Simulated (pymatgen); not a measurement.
# Eu₂Ti₂O₇ seen with X-rays and with neutrons

Eu₂Ti₂O₇ in the cubic space group Fd3̄m, a = 10.206 Å. The two patterns below are simulations from the same structure, for Cu Kα₁ radiation (1.5406 Å) and neutrons of 1.5402 Å (without magnetic scattering). The axis d doesn’t depend on the wavelength, so lines of the same planes stand at the same place.

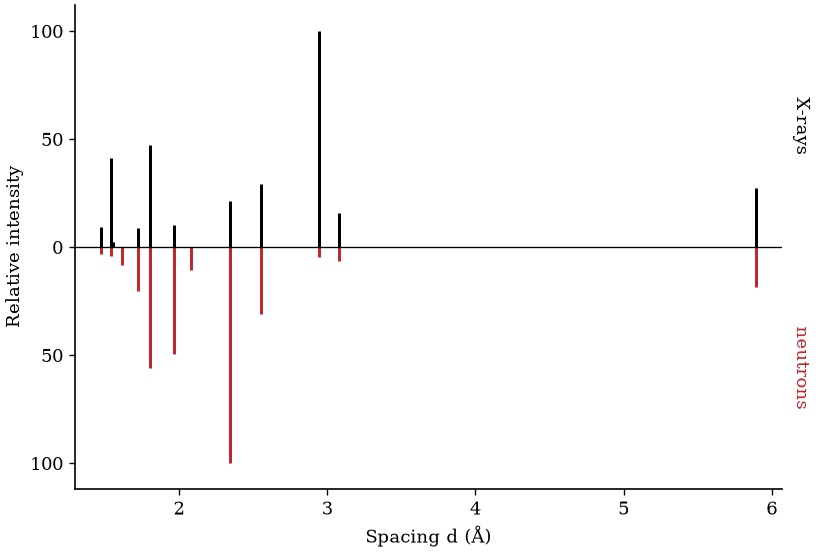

In the range that both cover, (222) (d = 2.946 Å) is the strongest line with X-rays and (331) (d = 2.341 Å) with neutrons. (331) goes from 21 % with X-rays to 100 % with neutrons. (222) goes from 100 % with X-rays to 5 % with neutrons. X-rays scatter from electrons, so Eu with 63 of them outweighs O with 8, and the atoms' scattering falls off towards small d. Neutrons scatter from nuclei, without such a fall-off, and with scattering lengths that have nothing to do with the number of electrons: 7.2 fm for Eu, −3.4 fm for Ti and 5.8 fm for O. The negative sign of Ti means a phase opposite to that of the other nuclei. Both patterns are scaled to their strongest line in the range shown; lines under about 2 % are missing.

Run times and hardware (pymatgen, Eu2Ti2O7), all on 1 thread of Arm Neoverse V2, shared host:

| run | wall time |
| --- | --- |
| X-ray powder pattern | 1.3 s |
| neutron powder pattern | 1.3 s |
